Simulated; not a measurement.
# How the atoms sit in Li₂MnO₃

Li₂MnO₃, monoclinic, space group C2/m (No. 12), a = 4.960 Å, b = 8.577 Å, c = 5.052 Å and β = 109.4°. This is the relaxed structure, by PBE.

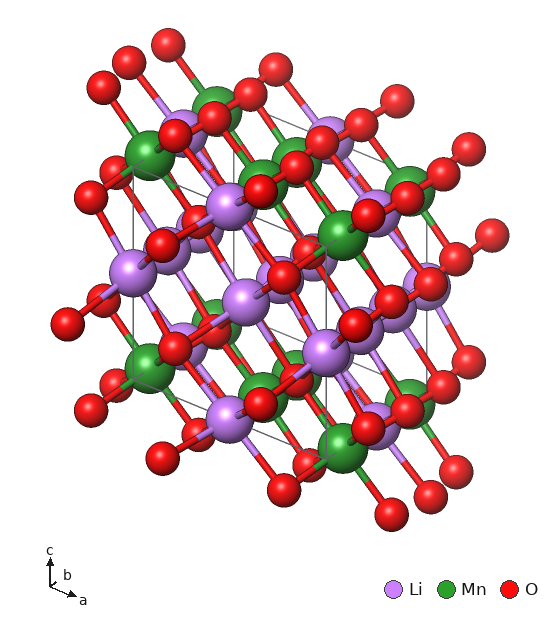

The frame is the conventional cell. Atoms beyond the cell are drawn where they complete the neighbours of those inside.

**By how many O atoms is Li surrounded, and in which shape?** Six O, at the corners of a distorted octahedron, 2.02–2.18 Å away.

**How many O atoms surround each Mn, and how are they arranged?** Six O, at the corners of an octahedron, 1.91–1.93 Å away.

**And seen from O: to which atoms is it bound?** To four Li and two Mn.

The run (cell relaxation, PBE, spin-polarised, Li2MnO3, 12 atoms, k-mesh 7×7×6, cutoff 420 eV) took 4.5 min on 4 threads of Arm Neoverse N1, shared host.
